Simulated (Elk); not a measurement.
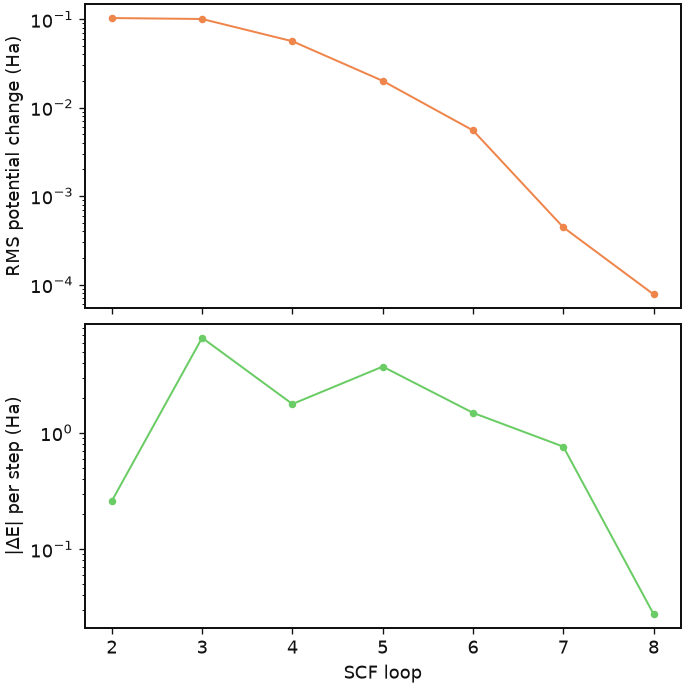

Convergence history. SCF loops of a calculation: RMS potential change, step-to-step change of the total energy. CdTe (P1, 4 atoms in the cell; equal xy, yz and zx shear strains of +3 %); DFT, PBE, all-electron APW+lo, Dirac cores, scalar-relativistic bands in Elk; R·Gmax 8, smearing of 0.027 eV, 7×7×4 k-mesh. The target for the potential change is 10⁻⁶ Ha, and the program also tests an averaged energy change.

It was still iterating, at step 8, when the time limit ended it. The potential change is still falling at the last step (down to 8 × 10⁻⁵). The potential change starts near 0.1 and ends near 8 × 10⁻⁵ Ha.

Timing: the Elk run behind this (4 atoms in its input) was stopped at its time limit after 5.6 min of wall time on one thread of Intel Xeon 6975P-C (Granite Rapids). The host was shared with other jobs, which can slow a run.
